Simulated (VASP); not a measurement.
# CrSiTe3: magnetic orders

Aim: compare collinear orders of CrSiTe3. The start is a computed cell from the Materials Project.

Method: PBE, DFT+U (Cr d 3.5 eV), spin-polarised, from parallel moments; plane waves and PAW (Cr_pv, Si, Te), in the first sound run; inputs show where later runs differ, in VASP 6.6.1.

## (1) The starting structure

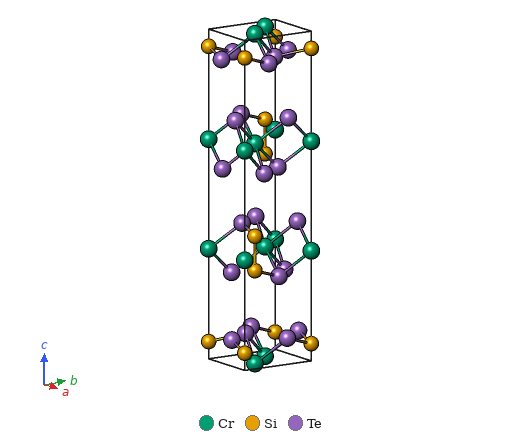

Start, viewed slightly off an axis; chromium teal, silicon orange, tellurium purple. This picture shows the conventional cell, with its axes. Bonds to atoms that aren't drawn are left out. Some periodic images of atoms are drawn too.

Structure file:

```xyz
10
Lattice="3.4153 1.9718 7.2577 -3.4153 1.9718 7.2577 0.0000 -3.9436 7.2577" Properties=species:S:1:pos:R:3 pbc="T T T"
Cr    0.0000    0.0000   14.5049
Cr    0.0000    0.0000    7.2681
Si    0.0000    0.0000    1.1366
Si    0.0000    0.0000   20.6364
Te    2.1978   -0.1590    8.9892
Te   -0.9612    1.9829    8.9892
Te   -1.2367   -1.8239    8.9892
Te    1.2367    1.8239   12.7838
Te    0.9612   -1.9829   12.7838
Te   -2.1978    0.1590   12.7838
```

## (2) Magnetic order, 10 atoms, start order ferro

Each run starts from other signs of the moments at the same geometry and cutoff; gentle mixing helps it keep them. Any wave vector in a name is a fraction of the reciprocal vectors of the first cell as typed.

INCAR

```
SYSTEM = CrSiTe3
PREC = Normal
ENCUT = 350
EDIFF = 1E-06
NELM = 150
ISMEAR = -1
SIGMA = 0.05
LREAL = .FALSE.
ALGO = Normal
GGA = PE
NBANDS = 44
ISPIN = 2
MAGMOM = 3 3 0 0 0 0 0 0 0 0
LDAU = .TRUE.
LDAUTYPE = 2
LDAUL = 2 -1 -1
LDAUU = 3.5 0 0
LDAUJ = 0 0 0
LDAUPRINT = 1
LASPH = .TRUE.
LMAXMIX = 4
LORBIT = 11
LWAVE = .FALSE.
LCHARG = .TRUE.
KPAR = 4
AMIX = 0.2
BMIX = 1E-04
AMIX_MAG = 0.8
BMIX_MAG = 1E-04
```

POSCAR

```
CrSiTe3
1.0
    3.4152614328      1.9718021076      7.2576780084
   -3.4152614328      1.9718021076      7.2576780084
    0.0000000000     -3.9436042152      7.2576780084
Cr Si Te
2 2 6
Direct
    0.6661873000      0.6661873000      0.6661873000
    0.3338127000      0.3338127000      0.3338127000
    0.0522024200      0.0522024200      0.0522024200
    0.9477975800      0.9477975800      0.9477975800
    0.7211835100      0.0776504400      0.4397477900
    0.4397477900      0.7211835100      0.0776504400
    0.0776504400      0.4397477900      0.7211835100
    0.9223495600      0.5602522100      0.2788164900
    0.5602522100      0.2788164900      0.9223495600
    0.2788164900      0.9223495600      0.5602522100
```

KPOINTS

```
Automatic mesh
0
Gamma
6 6 6
0 0 0
```

The projector-augmented-wave data sets are Cr_pv, Si and Te (PBE family, release 64).

Run with:

```
$ mpirun -np 4 vasp_std
```

What it wrote:

```text
[banner, memory and clock lines left out]
running    4 mpi-ranks, on    1 nodes
 distrk:  each k-point on    1 cores,    4 groups
 distr:  one band on    1 cores,    1 groups

 POSCAR found type information on POSCAR CrSiTe
 POSCAR found :  3 types and      10 ions
 LDA part: xc-table for (Slater+PW92), standard interpolation
 POSCAR, INCAR and KPOINTS ok, starting setup
 FFT: planning ... GRIDC
 FFT: planning ... GRID_SOFT
 FFT: planning ... GRID
 WAVECAR not read
 entering main loop
       N       E                     dE             d eps       ncg     rms          rms(c)
DAV:   1     0.364168010784E+03    0.36417E+03   -0.24846E+04  8304   0.974E+02
DAV:   2    -0.151337383362E+02   -0.37930E+03   -0.36612E+03  8328   0.246E+02
DAV:   3    -0.452274467232E+02   -0.30094E+02   -0.29570E+02  9016   0.667E+01
DAV:   4    -0.462148119798E+02   -0.98737E+00   -0.98185E+00  9680   0.120E+01
DAV:   5    -0.462440099108E+02   -0.29198E-01   -0.29170E-01 10228   0.200E+00    0.204E+01
DAV:   6    -0.466447507960E+02   -0.40074E+00   -0.24857E+01  9464   0.280E+01    0.175E+01
DAV:   7    -0.462187226271E+02    0.42603E+00   -0.58254E+00  9204   0.164E+01    0.103E+01
DAV:   8    -0.463998151223E+02   -0.18109E+00   -0.92247E-01  9072   0.552E+00    0.686E+00
DAV:   9    -0.464094535326E+02   -0.96384E-02   -0.31014E-01  8692   0.248E+00    0.379E+00
DAV:  10    -0.464575333646E+02   -0.48080E-01   -0.13127E-01  8472   0.289E+00    0.154E+00
DAV:  11    -0.464637067913E+02   -0.61734E-02   -0.21121E-02  8668   0.807E-01    0.777E-01
DAV:  12    -0.464638935482E+02   -0.18676E-03   -0.51123E-03  9284   0.457E-01    0.490E-01
DAV:  13    -0.464643094658E+02   -0.41592E-03   -0.19104E-03  8608   0.229E-01    0.239E-01
DAV:  14    -0.464643113082E+02   -0.18424E-05   -0.27912E-04  8104   0.878E-02    0.919E-02
DAV:  15    -0.464643191706E+02   -0.78624E-05   -0.96611E-05  9432   0.712E-02    0.536E-02
DAV:  16    -0.464643240003E+02   -0.48297E-05   -0.22027E-05  8580   0.225E-02    0.209E-02
DAV:  17    -0.464643216810E+02    0.23193E-05   -0.38975E-06  7276   0.101E-02    0.182E-02
DAV:  18    -0.464643212138E+02    0.46723E-06   -0.26553E-06  6944   0.111E-02
   1 F= -.46464321E+02 E0= -.46464070E+02  d E =-.502082E-03  mag=     6.0002
```

The job ended after 2 min (4 MPI ranks of Intel Xeon Platinum 8488C (Sapphire Rapids), shared host; peak memory 2.3 GiB).

Lines that name or quote the potential files are left out of all logs, and their timing lines are given in words.

Parts of OUTCAR (step 2):

```text
ion  position               nearest neighbor table
   1  0.666  0.666  0.666-   7 2.79   5 2.79   6 2.79  10 2.80   8 2.80   9 2.80
   2  0.334  0.334  0.334-   8 2.79  10 2.79   9 2.79   5 2.80   7 2.80   6 2.80
   3  0.052  0.052  0.052-   4 2.27   6 2.53   7 2.53   5 2.53
   4  0.948  0.948  0.948-   3 2.27   9 2.53   8 2.53  10 2.53
   5  0.721  0.078  0.440-   3 2.53   1 2.79   2 2.80
   6  0.440  0.721  0.078-   3 2.53   1 2.79   2 2.80
   7  0.078  0.440  0.721-   3 2.53   1 2.79   2 2.80
   8  0.922  0.560  0.279-   4 2.53   2 2.79   1 2.80
   9  0.560  0.279  0.922-   4 2.53   2 2.79   1 2.80
  10  0.279  0.922  0.560-   4 2.53   2 2.79   1 2.80

  LATTYP: Found a trigonal (rhomboedric) cell.
 ALAT       =     8.2598973528
 COS(alpha) =     0.6580767737

 Subroutine GETGRP returns: Found  6 space group operations
 (whereof  6 operations were pure point group operations)

The static configuration has the point symmetry S_6 .

 Found     40 irreducible k-points:

   k-points           NKPTS =     40   k-points in BZ     NKDIM =     40   number of bands    NBANDS=     44

   dimension x,y,z NGX =    40 NGY =   40 NGZ =   40
   dimension x,y,z NGXF=    80 NGYF=   80 NGZF=   80

   ENCUT  =  350.0 eV  25.72 Ry    5.07 a.u.  12.60 12.60 12.60*2*pi/ulx,y,z

   NELECT =      68.0000    total number of electrons

 k-points in reciprocal lattice and weights: Automatic mesh
   0.00000000  0.00000000  0.00000000       0.005
   0.16666667  0.00000000  0.00000000       0.028
   0.33333333 -0.00000000  0.00000000       0.028
   0.50000000  0.00000000  0.00000000       0.014
   0.16666667  0.16666667  0.00000000       0.028
   0.33333333  0.16666667  0.00000000       0.028
  -0.33333333 -0.00000000 -0.16666667       0.028
   0.50000000  0.16666667  0.00000000       0.028
   0.50000000  0.00000000 -0.16666667       0.028
[...]
-0.33333333  0.50000000  0.33333333       0.028
   0.50000000  0.50000000  0.50000000       0.005

atom =   1  type =  1  l = 2

 onsite density matrix

spin component  1

  0.7865  0.1710 -0.0000  0.0019 -0.0000
  0.1710  0.6283  0.0000 -0.0000  0.0019
 -0.0000  0.0000  0.9053 -0.0000  0.0000
  0.0019 -0.0000 -0.0000  0.6283 -0.1710
 -0.0000  0.0019  0.0000 -0.1710  0.7865

spin component  2

  0.0526 -0.0565  0.0000 -0.0005 -0.0000
 -0.0565  0.1022 -0.0000  0.0000 -0.0005
  0.0000 -0.0000  0.0207  0.0000  0.0000
 -0.0005  0.0000  0.0000  0.1022  0.0565
 -0.0000 -0.0005  0.0000  0.0565  0.0526

 occupancies and eigenvectors

  o =  0.0158  v =  0.0000  0.0000  0.0000  0.0000  0.0000 -0.0069  0.0002 -0.0000 -0.5468  0.8372      0.0000  0.0000  0.0000  0.0000  0.0000  0.0000  0.0000  0.0000  0.0000  0.0000
  o =  0.0158  v =  0.0000  0.0000  0.0000  0.0000  0.0000  0.8372  0.5468 -0.0000  0.0002  0.0069      0.0000  0.0000  0.0000  0.0000  0.0000  0.0000  0.0000  0.0000  0.0000  0.0000
  o =  0.0207  v =  0.0000  0.0000  0.0000  0.0000  0.0000  0.0000  0.0000  1.0000 -0.0000  0.0000      0.0000  0.0000  0.0000  0.0000  0.0000  0.0000  0.0000  0.0000  0.0000  0.0000
  o =  0.1391  v =  0.0000  0.0000  0.0000  0.0000  0.0000  0.0048 -0.0000 -0.0000 -0.8372 -0.5468      0.0000  0.0000  0.0000  0.0000  0.0000  0.0000  0.0000  0.0000  0.0000  0.0000
  o =  0.1391  v =  0.0000  0.0000  0.0000  0.0000  0.0000 -0.5468  0.8372 -0.0000 -0.0000 -0.0048      0.0000  0.0000  0.0000  0.0000  0.0000  0.0000  0.0000  0.0000  0.0000  0.0000
  o =  0.5190  v = -0.0060 -0.0000 -0.0000  0.8425  0.5386  0.0000  0.0000  0.0000  0.0000  0.0000      0.0000  0.0000  0.0000  0.0000  0.0000  0.0000  0.0000  0.0000  0.0000  0.0000
  o =  0.5190  v = -0.5386  0.8425  0.0000  0.0000 -0.0060  0.0000  0.0000  0.0000  0.0000  0.0000      0.0000  0.0000  0.0000  0.0000  0.0000  0.0000  0.0000  0.0000  0.0000  0.0000
  o =  0.8959  v = -0.0093 -0.0000 -0.0000 -0.5386  0.8425  0.0000  0.0000  0.0000  0.0000  0.0000      0.0000  0.0000  0.0000  0.0000  0.0000  0.0000  0.0000  0.0000  0.0000  0.0000
  o =  0.8959  v =  0.8425  0.5386 -0.0000 -0.0000  0.0093  0.0000  0.0000  0.0000  0.0000  0.0000      0.0000  0.0000  0.0000  0.0000  0.0000  0.0000  0.0000  0.0000  0.0000  0.0000
  o =  0.9053  v = -0.0000  0.0000  1.0000 -0.0000  0.0000  0.0000  0.0000  0.0000  0.0000  0.0000      0.0000  0.0000  0.0000  0.0000  0.0000  0.0000  0.0000  0.0000  0.0000  0.0000

atom =   2  type =  1  l = 2

 onsite density matrix

spin component  1

spin component  2

  0.0526 -0.0565 -0.0000 -0.0005 -0.0000
 -0.0565  0.1022 -0.0000  0.0000 -0.0005
 -0.0000 -0.0000  0.0207  0.0000  0.0000
 -0.0005  0.0000  0.0000  0.1022  0.0565
 -0.0000 -0.0005  0.0000  0.0565  0.0526

 occupancies and eigenvectors

  o =  0.0158  v =  0.0000  0.0000  0.0000  0.0000  0.0000 -0.0070  0.0002 -0.0000 -0.5468  0.8372      0.0000  0.0000  0.0000  0.0000  0.0000  0.0000  0.0000  0.0000  0.0000  0.0000
  o =  0.0158  v =  0.0000  0.0000  0.0000  0.0000  0.0000 -0.8372 -0.5468  0.0000 -0.0002 -0.0070      0.0000  0.0000  0.0000  0.0000  0.0000  0.0000  0.0000  0.0000  0.0000  0.0000
  o =  0.0207  v =  0.0000  0.0000  0.0000  0.0000  0.0000  0.0000 -0.0000 -1.0000  0.0000 -0.0000      0.0000  0.0000  0.0000  0.0000  0.0000  0.0000  0.0000  0.0000  0.0000  0.0000
  o =  0.1391  v =  0.0000  0.0000  0.0000  0.0000  0.0000  0.0048 -0.0000 -0.0000 -0.8372 -0.5468      0.0000  0.0000  0.0000  0.0000  0.0000  0.0000  0.0000  0.0000  0.0000  0.0000
  o =  0.1391  v =  0.0000  0.0000  0.0000  0.0000  0.0000 -0.5468  0.8372 -0.0000 -0.0000 -0.0048      0.0000  0.0000  0.0000  0.0000  0.0000  0.0000  0.0000  0.0000  0.0000  0.0000
  o =  0.5190  v = -0.0060 -0.0000 -0.0000  0.8425  0.5386  0.0000  0.0000  0.0000  0.0000  0.0000      0.0000  0.0000  0.0000  0.0000  0.0000  0.0000  0.0000  0.0000  0.0000  0.0000
  o =  0.5190  v = -0.5386  0.8425  0.0000  0.0000 -0.0060  0.0000  0.0000  0.0000  0.0000  0.0000      0.0000  0.0000  0.0000  0.0000  0.0000  0.0000  0.0000  0.0000  0.0000  0.0000
  o =  0.8959  v =  0.0093 -0.0000  0.0000  0.5386 -0.8425  0.0000  0.0000  0.0000  0.0000  0.0000      0.0000  0.0000  0.0000  0.0000  0.0000  0.0000  0.0000  0.0000  0.0000  0.0000
  o =  0.8959  v =  0.8425  0.5386 -0.0000  0.0000  0.0093  0.0000  0.0000  0.0000  0.0000  0.0000      0.0000  0.0000  0.0000  0.0000  0.0000  0.0000  0.0000  0.0000  0.0000  0.0000
  o =  0.9053  v = -0.0000 -0.0000 -1.0000  0.0000 -0.0000  0.0000  0.0000  0.0000  0.0000  0.0000      0.0000  0.0000  0.0000  0.0000  0.0000  0.0000  0.0000  0.0000  0.0000  0.0000

 average (electrostatic) potential at core
       1 -71.1197       2 -71.1197       3 -84.6028       4 -84.6028       5 -88.9880
       6 -88.9880       7 -88.9880       8 -88.9880       9 -88.9880      10 -88.9880

 E-fermi :   5.2607

 spin component 1
 k-point     1 :       0.0000    0.0000    0.0000
  band No.  band energies     occupation
    ...
     33       3.8093      1.00000
     34       3.8093      1.00000
     35       4.6706      0.99999
     36       5.0476      0.98610
     37       5.0476      0.98610
     38       5.9944      0.00000
     39       5.9944      0.00000
     40       6.6445      0.00000
     41       6.6445      0.00000
     42       7.4554      0.00000
    ...

 k-point     2 :       0.1667    0.0000    0.0000
  band No.  band energies     occupation
    ...
     33       3.6847      1.00000
     34       3.8236      1.00000
     35       4.3274      1.00000
     36       4.6752      0.99999
     37       4.8213      0.99985
     38       6.0310      0.00000
     39       6.0469      0.00000
     40       6.2069      0.00000
     41       6.5382      0.00000
     42       7.7991      0.00000
    ...

 k-point     3 :       0.3333   -0.0000    0.0000
  band No.  band energies     occupation
    ...
     33       3.5600      1.00000
     34       3.7440      1.00000
     35       3.9665      1.00000
     36       4.1969      1.00000
     37       4.6539      0.99999
     38       5.8115      0.00002
     39       6.0560      0.00000
     40       6.2306      0.00000
     41       6.3585      0.00000
     42       7.6735      0.00000
    ...

 k-point     4 :       0.5000    0.0000    0.0000
  band No.  band energies     occupation
    ...
     33       3.7141      1.00000
     34       3.7206      1.00000
     35       3.9106      1.00000
     36       3.9123      1.00000
     37       4.6106      1.00000
     38       5.6600      0.00034
     39       6.1685      0.00000
     40       6.1803      0.00000
     41       6.3746      0.00000
     42       7.4023      0.00000
    ...

 k-point     5 :       0.1667    0.1667    0.0000
  band No.  band energies     occupation
    ...
     33       3.7441      1.00000
     34       3.8037      1.00000
     35       4.3125      1.00000
     36       4.6257      1.00000
     37       4.8136      0.99987
     38       5.9056      0.00000
     39       6.1157      0.00000
     40       6.2390      0.00000
     41       6.5053      0.00000
     42       7.8079      0.00000
    ...

 k-point     6 :       0.3333    0.1667    0.0000
  band No.  band energies     occupation
    ...
     33       3.5579      1.00000
     34       3.7189      1.00000
     35       3.8255      1.00000
     36       4.4663      1.00000
     37       4.5437      1.00000
     38       5.7636      0.00004
     39       6.0710      0.00000
     40       6.2027      0.00000
     41       6.5331      0.00000
     42       7.5535      0.00000
    ...

  Total        3.2124702      3.2124702      3.4655307      0.0000001      0.0000000     -0.0000000
  in kB       17.5514686     17.5514686     18.9340753      0.0000005      0.0000000     -0.0000000
  external PRESSURE =      18.0123375 kB  Pullay stress =       0.0000000 kB

  energy-cutoff  :      350.00
  volume of cell :      293.25
      direct lattice vectors                 reciprocal lattice vectors
     3.415261433  1.971802108  7.257678008     0.146401677  0.084525047  0.045928372
    -3.415261433  1.971802108  7.257678008    -0.146401677  0.084525047  0.045928372
     0.000000000 -3.943604215  7.257678008     0.000000000 -0.169050095  0.045928372

 POSITION                                       TOTAL-FORCE (eV/Angst)
 -----------------------------------------------------------------------------------
      0.00000      0.00000     14.50492         0.000000      0.000000     -0.011482
      0.00000      0.00000      7.26812         0.000000      0.000000      0.011482
      0.00000      0.00000      1.13661         0.000000      0.000000      0.013476
      0.00000      0.00000     20.63643         0.000000      0.000000     -0.013476
      2.19783     -0.15905      8.98923        -0.027087     -0.025886      0.270465
     -0.96118      1.98290      8.98923         0.035962     -0.010515      0.270465
     -1.23666     -1.82386      8.98923        -0.008875      0.036401      0.270465
      1.23666      1.82386     12.78381         0.008875     -0.036401     -0.270465
      0.96118     -1.98290     12.78381        -0.035962      0.010515     -0.270465
     -2.19783      0.15905     12.78381         0.027087      0.025886     -0.270465
 -----------------------------------------------------------------------------------
    total drift:                               -0.000000     -0.000000      0.000000

  FREE ENERGIE OF THE ION-ELECTRON SYSTEM (eV)
  ---------------------------------------------------
  free  energy   TOTEN  =       -46.4643212138 eV

  energy  without entropy=      -46.4638191321  energy(sigma->0) =      -46.46407017

 total charge
# of ion       s       p       d       tot
------------------------------------------
    1        0.254   6.212   4.044  10.510
    2        0.254   6.212   4.044  10.510
    3        0.774   0.860   0.000   1.634
    4        0.774   0.860   0.000   1.634
    5        1.381   2.001   0.035   3.416
    6        1.381   2.001   0.035   3.416
    7        1.381   2.001   0.035   3.416
    8        1.381   2.001   0.035   3.416
    9        1.381   2.001   0.035   3.416
   10        1.381   2.001   0.035   3.416
--------------------------------------------------
tot         10.340  26.147   8.298  44.785

 magnetization (x)
# of ion       s       p       d       tot
------------------------------------------
    1        0.047   0.041   3.394   3.482
    2        0.047   0.041   3.394   3.482
    3        0.001   0.018   0.000   0.018
    4        0.001   0.018   0.000   0.018
    5       -0.004  -0.154   0.003  -0.155
    6       -0.004  -0.154   0.003  -0.155
    7       -0.004  -0.154   0.003  -0.155
    8       -0.004  -0.154   0.003  -0.155
    9       -0.004  -0.154   0.003  -0.155
   10       -0.004  -0.154   0.003  -0.155
--------------------------------------------------
tot          0.069  -0.805   6.808   6.072

[... 6 further parts left out ...]
```

The magnetic state follows from one typed start and may not be the lowest. The gap is read on the k-mesh alone, so it is an upper bound where the band edges lie off the mesh.

This step gave:

| Property | Result |
| --- | --- |
| electronic cycles | 18 |
| electrons | 68 |
| free energy (TOTEN) | -46.46 eV |
| energy at zero smearing | -46.46 eV |
| Fermi energy | 5.261 eV |
| moment of the cell, from the last line of the log | 6 μB |
| metallic | no |
| gap on the k-mesh | 0.4414 eV |
| least direct gap on the k-mesh | 0.7021 eV |

Spin moment in the PAW sphere by atom:

```csv
atom,spin moment in the PAW sphere (μB)
Cr1,3.48
Cr2,3.48
Si3,0.02
Si4,0.02
Te5,-0.15
Te6,-0.15
Te7,-0.15
Te8,-0.15
Te9,-0.15
Te10,-0.15
```

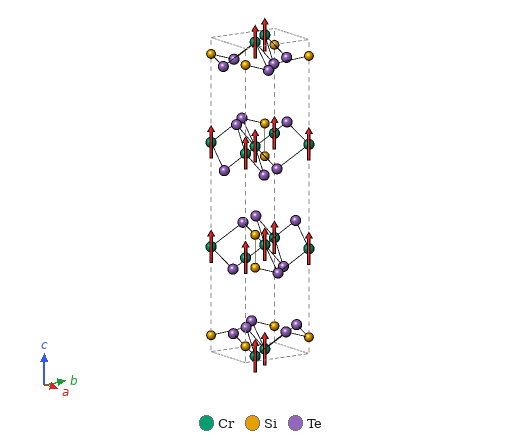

Spin moment in the PAW sphere as arrows, the longest 3.48 μB. Up and down stand for the sign. Arrows give size and sign along the axis of quantisation, drawn up and down the page. Bonds to atoms that aren't drawn are left out. Some periodic images of atoms are drawn too.

Force by atom:

```csv
atom,x (eV/Å),y (eV/Å),z (eV/Å),size
Cr1,0.000,0.000,-0.011,0.011
Cr2,0.000,0.000,0.011,0.011
Si3,0.000,0.000,0.013,0.013
Si4,0.000,0.000,-0.013,0.013
Te5,-0.027,-0.026,0.270,0.273
Te6,0.036,-0.011,0.270,0.273
Te7,-0.009,0.036,0.270,0.273
Te8,0.009,-0.036,-0.270,0.273
Te9,-0.036,0.011,-0.270,0.273
Te10,0.027,0.026,-0.270,0.273
```

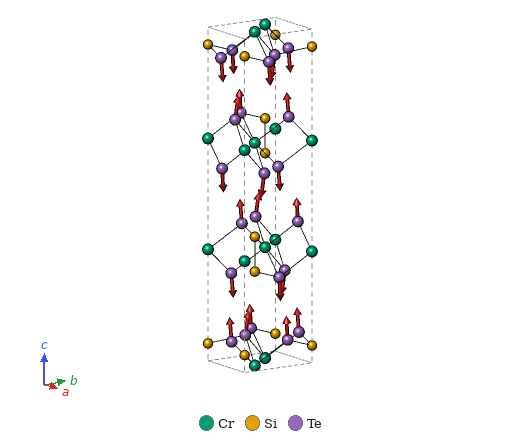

Force as arrows, the longest 0.273 eV/Å. Bonds to atoms that aren't drawn are left out. Some periodic images of atoms are drawn too.

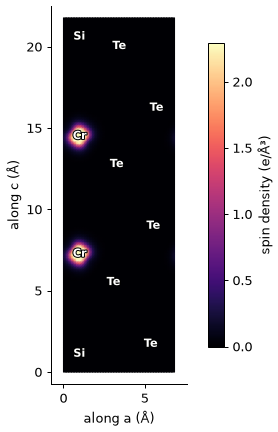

Spin density in the ac plane of the conventional cell at fractional y = 0.000, with atoms of Cr and Si and Te within 0.2 Å of it. The map starts off the cell's origin, so that atoms lie inside it.

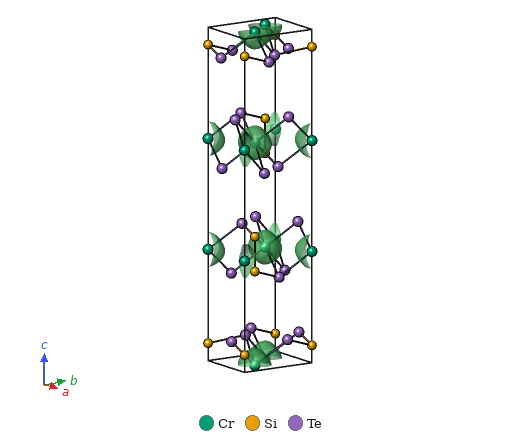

Surface of spin density = 0.12 e/Å³, which holds about 70 % of the integral of its size. Bonds to atoms that aren't drawn are left out.

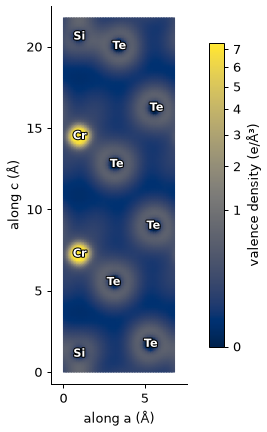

Valence density in the ac plane of the conventional cell at fractional y = 0.000, with atoms of Cr and Si and Te within 0.2 Å of it. It is the smooth field of the valence electrons, not physical close to the nuclei. The map starts off the cell's origin, so that atoms lie inside it. The colour scale is stretched toward low values.

The largest moment at the end is 3.48 μB, and the moments of the cell sum to 6.00 μB.

[end of part 1 of 3]

[Lines on the potential files, build, host, timing and source positions are cut from VASP's logs without a mark.]

[Logs are printed without paths, hosts, clocks, repeated set-up lines and the standing remarks that a program may print on its own settings, such as how far it seeks lower states.]

[Hosts, paths, dates, database ids (printed as entryN), source tags and the programs' standing remarks are cut or masked in the printed files.]

[Runs that stopped without an error message from VASP are left out.]

[In band tables of VASP the shares of atoms and orbitals are scaled to a sum of 1 inside the atoms' spheres.]
